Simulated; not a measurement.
System: Tl, space group Im-3m (No. 229).

Starting cell:
```yaml
crystal:
  lattice:
    - [-1.95600, 1.95600, 1.95600]
    - [1.95600, -1.95600, 1.95600]
    - [1.95600, 1.95600, -1.95600]
  atoms:
    - { symbol: Tl, position: [0.00000, 0.00000, 0.00000] }
```

Method: all-electron LAPW DFT, no spin polarisation; energies at scaled volumes of the given cell, shape and fractions fixed, counted from the fit's minimum, third-order Birch-Murnaghan fit. Level: PBE.

```json
{"setting": "k mesh", "value": "10×10×10"}
{"setting": "occupations", "value": "Fermi–Dirac"}
{"setting": "smearing width", "value": "0.05 eV"}
{"setting": "potentials", "value": "all electron LAPW, scalar relativistic"}
{"setting": "program settings", "value": "basis error eV/atom 0.0005"}
```

Predict the energy and pressure against volume. The volume takes the values 28.14, 28.74, 29.34, 29.93, 30.53, 31.13, 31.73 Å³/atom.

A third-order Birch–Murnaghan fit gives V0 = 31.30 Å³/atom, B0 = 27.1 GPa and B′ = 5.4. The energy is 33.96 meV/atom at volume 28.14 Å³/atom and 0.48 meV/atom at 31.73 Å³/atom; the lowest computed point is at volume 31.13 Å³/atom (0.08 meV/atom), and no other minimum shows. The pressure falls from 3.85 GPa at volume 28.14 Å³/atom to −0.36 GPa at 31.73 Å³/atom, and changes sign near 31.31 Å³/atom.

```json
{"volume (Å³/atom)": "28.14", "energy (meV/atom)": "33.96", "pressure (GPa)": "3.85"}
{"volume (Å³/atom)": "28.74", "energy (meV/atom)": "21.34", "pressure (GPa)": "2.92"}
{"volume (Å³/atom)": "29.34", "energy (meV/atom)": "12.00", "pressure (GPa)": "2.10"}
{"volume (Å³/atom)": "29.93", "energy (meV/atom)": "5.56", "pressure (GPa)": "1.37"}
{"volume (Å³/atom)": "30.53", "energy (meV/atom)": "1.68", "pressure (GPa)": "0.72"}
{"volume (Å³/atom)": "31.13", "energy (meV/atom)": "0.08", "pressure (GPa)": "0.15"}
{"volume (Å³/atom)": "31.73", "energy (meV/atom)": "0.48", "pressure (GPa)": "-0.36"}
```

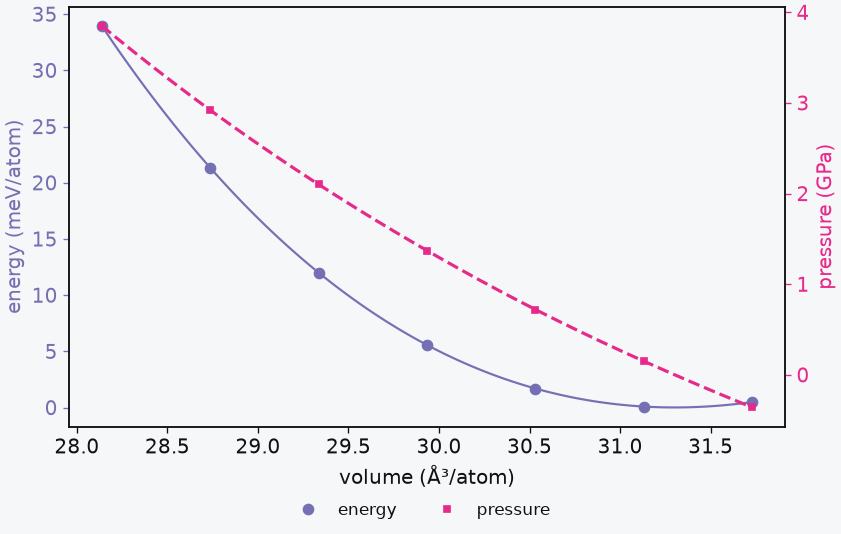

Note: spin-orbit coupling left out, heavy elements.

The PBE equation of state behind this needed 42 s of wall time on one thread of Arm Neoverse V1. The host was shared with other jobs. The program was a development build.
